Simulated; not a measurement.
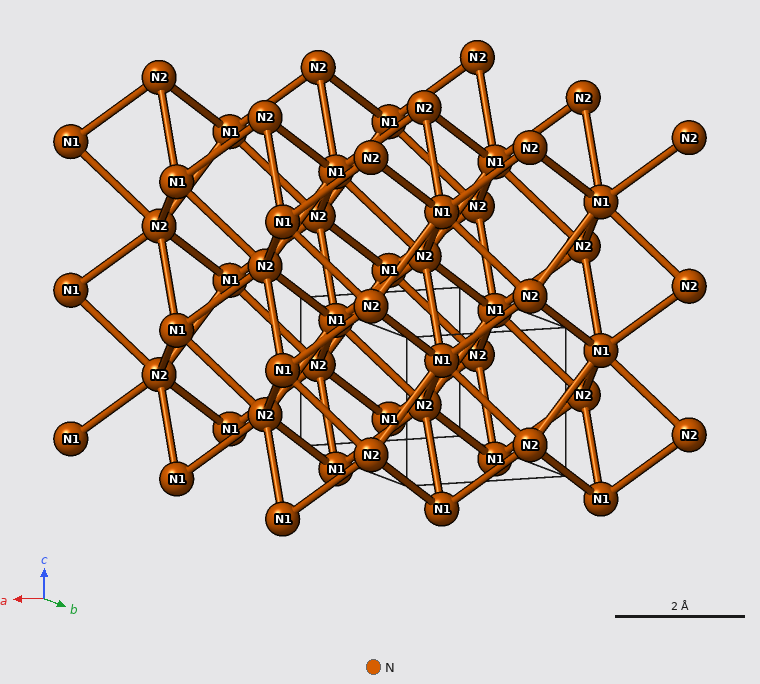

Fig. 1: The structure as given in the input (ball-and-stick view of the cell of the calculation, repeated 3 × 3 × 3, seen at an oblique angle; atoms are numbered from 1 in the order of the input).

**Single-point calculation of N**

N (P6₃/mmc, 2 atoms in the cell), computed with DFT PBEsol+D3(BJ)+ATM, scalar-relativistic, plane waves, PAW, no spin polarisation.

The structure derives from a Materials Project entry. It belongs to a series of runs on one base structure; here: input drawn at random. Figures and captions count atoms from 1; the log counts them from 0 in places.

Input:
```yaml
crystal:
  lattice:
    - [2.5194737886, 0.0, 0.0]
    - [-1.2597368943, 2.1819283051, 0.0]
    - [0.0, 0.0, 2.446002]
  atoms:
    - { symbol: "N", position: [0.6666666667, 0.3333333333, 0.25] }
    - { symbol: "N", position: [0.3333333333, 0.6666666667, 0.75] }
basis:
  ecutwfc: 420
kpoints:
  mp_grid: { grid: [12, 12, 10] }
hamiltonian:
  xc: pbesol
  dispersion: d3bjatm
scf:
  occupations: { method: gaussian, width: 0.1 }
output:
  forces: true
  stress: true
  eigenvalues: true
```

Launched with:
```bash
dft run input.yaml --threads 1 --pin off --max-ram 1331MiB --backend cpu --events-out ev --progress --plain --runs-dir out
```

Output:
```
Engine: dft, x86_64-unknown-linux-gnu
Pseudopotentials: kind: paw
Pseudopotential: N, paw, valence charge 5, recommended cutoff 420 eV (normal), N.paw
Functional definition: PBEsol
  exchange = pbesol_x
  correlation = pbesol_c
Crystal: 2 atoms, lattice volume = 13.446 Å³
Basis set: ecut = 420 eV, 255 PW (Γ), exchange–correlation on 36×36×36 points (8 copies of the dense FFT grid, shifted against one another)
Bands: 9, of which v1, the nominal top of the filled ones, is band 5 counted from 1 (4 counted from 0)
Symmetry: 24 space group operations
Space group: P63/mmc (ITA 194), of the structure as read, at distance tolerance 2.4e-5 Å
k-points: 114 of 1440
Non-local potential: N, projectors of the file, l = 0: 2, l = 1: 2, l = 2: 1
PAW form: soft (Blöchl's): semilocal exchange-correlation on the pseudo side does not see the compensation charge
PAW frozen core: N, regenerated for the run's functional, and the local potential with it (the file was generated under x = pbe(κ = 0.804, μ = 0.2195149727645171), c = pbe(β = 0.06672455060314922))
PAW one-centre angular grid: N, 110 points (default); XC on 64 Gauss nodes
Initial density: superposition of atomic densities (neutral atoms: chi_scale 0, normalization atom), corrected by the library's trained network
Initial wavefunctions: pseudopotential atomic-orbital guess
Functional: x = pbesol(κ = 0.804, μ = 0.12345679012345678), c = pbesol(β = 0.046)
SCF iter   1: F=—  HF=-750.344835 eV  |F-HF|=—  |Δ(HF+E_count)|=         —  Δρ=1.45e-2  dr2=1.44e-2  ethr=1.77e-3  ⟨swp⟩=4.6  Hψ=6249  notcnv=0
preconditioner: auto → none  [insulator: Δε(μ)=0.145 eV  Ē_g=15.155 eV  σ=0.100 eV  W_gap=0.62  n_scr=2 (ndim 8)  ℏωp=32.0 eV  f_vac=0.000  D(μ)=0.24/eV (n_scr^D=0)  ε∞_Penn≈5.5]
SCF iter   2: F=—  HF=-750.340111 eV  |F-HF|=—  |Δ(HF+E_count)|=   4.72e-3  Δρ=5.13e-3  dr2=1.56e-3  ethr=1.44e-4  ⟨swp⟩=2.0  Hψ=2151  notcnv=0
SCF iter   3: F=—  HF=-750.339866 eV  |F-HF|=—  |Δ(HF+E_count)|=   2.45e-4  Δρ=7.13e-4  dr2=1.42e-5  ethr=1.56e-5  ⟨swp⟩=2.5  Hψ=1526  notcnv=0
SCF iter   4: F=—  HF=-750.339858 eV  |F-HF|=—  |Δ(HF+E_count)|=   7.65e-6  Δρ=3.52e-5  dr2=6.70e-8  ethr=1.42e-7  ⟨swp⟩=2.2  Hψ=1489  notcnv=0
iter 5 did not close the SCF: its close was put off for the readings that it lacked (scf_convergence_deferred on its scf_iter line)
SCF iter   5: F=-750.339858 eV  HF=-750.339858 eV  |F-HF|=2.08e-10  |Δ(HF+E_count)|=   1.78e-8  Δρ=3.88e-6  dr2=4.85e-10  ethr=6.70e-10  ⟨swp⟩=2.6  Hψ=1550  notcnv=0
SCF iter   6: F=-750.339858 eV  HF=-750.339858 eV  |F-HF|=1.48e-12  |Δ(HF+E_count)|=  1.88e-10  Δρ=1.76e-7  dr2=9.47e-13  ethr=4.85e-12  ⟨swp⟩=1.2  Hψ=3097  notcnv=0
SCF 1 converged in 6 iterations: F = -750.339858 eV  dr2 = 9.47e-13
  greatest PAW one-centre occupation: 0.854 electrons in one spin orbital (limit 2), on the N atom at site 1 (counted from 0), in its partial waves of l = 0
```

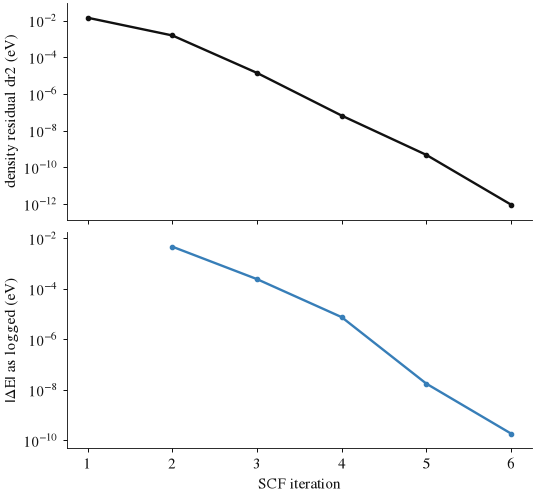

Fig. 2: Convergence of the self-consistent field: density residual dr2 and size of the energy change against the SCF iteration. The residual falls at every step.

```
SCF converged after 6 iterations
Free energy (F): -750.339858 eV
Harris-Foulkes:  -750.339858 eV  (|F-HF|=1.48e-12)
Internal energy: -750.338596 eV  (E = F + TS)
E sigma→0 (E₀):  -750.339227 eV
Entropy (-TS):   -0.001263 eV (-0.631 meV/atom)
Fermi energy:    10.184428 eV
--- Per-component energies (eV) ---
  E_band       = 17.560507
  E_kinetic    = 243.649898
  E_local      = -243.927988  (includes V_loc(G=0)·N_el)
  E_nonlocal   = 94.608120
  E_hartree    = 52.330180
  E_xc         = -115.929668
  E_vxc        = -147.888330  (∫ρ·V_xc dr)
  E_paw        = -240.753624  (= ΣΔE_a)
  E_vpaw       = -33.541687  (= ΣTr[D̂ρ^β])
  E_aug_tail   = 0.000130  (compensation charges beyond the density's cutoff)
  E_ewald      = -540.204787
  E_disp       = -0.167053  (pairwise vdW)
  E_core_change = 0.056198  (= ΣΔE_core)
  E_smearing   = -0.001263  (= −TS)
  E_closure    = 0.000000  (closes the sum)
  Σ components = -750.339858   (vs F -750.339858, Δ=0.00e0)
--- Forces (eV/Å), atoms counted from 1 ---
  atom   1  N     -0.00000000    -0.00000000     0.00000000
  atom   2  N      0.00000000     0.00000000     0.00000000
  max |Σ_I F_I| component: 0.00e0 eV/Å
--- Stress (GPa, compression-positive) ---
        2.876226      -0.000000       0.000000
       -0.000000       2.876226       0.000000
        0.000000       0.000000     -11.432066
  P = ⅓ Tr σ = -1.8932 GPa (-18.932 kbar)
--- Band table (eV; the first three rows and the last of 114) ---
  k-point 0: bands = ["-11.8961", "4.5931", "5.3760", "7.8427", "7.8427", "13.0370", "13.0370", "16.3771", "24.5113"]
  k-point 1: bands = ["-11.6929", "2.5662", "7.0344", "7.9869", "7.9869", "12.9698", "12.9698", "16.1427", "25.2879"]
  k-point 2: bands = ["-11.0859", "0.0223", "8.4072", "8.4072", "8.6258", "12.7417", "12.7417", "15.4891", "27.3742"]
  k-point 113: bands = ["-2.2571", "-2.2571", "1.6269", "1.6269", "6.2698", "6.2698", "16.2444", "16.2444", "30.5981"]
```

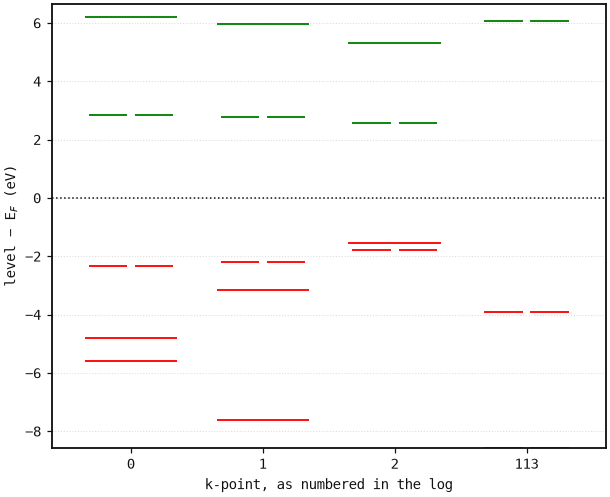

Fig. 3: Kohn–Sham levels near the Fermi level (dotted) at the few k-points that the log prints; levels within 0.02 eV of each other stand side by side. The system is metallic on the full mesh.

Key numbers:

- outcome: converged
- space group (tolerance 0.01 Å): P6₃/mmc (194)
- electrons treated: 10
- free energy: −750.3399 eV
- Fermi energy: 10.184 eV
- gap on the k-point mesh: none (metallic)
- pressure: −1.89 GPa
- largest force (length of the vector): under 0.001 eV/Å
- hardware: 1 thread of an x86-64 CPU, shared host
- wall time: 4.7 s
- peak memory: 0.28 GiB
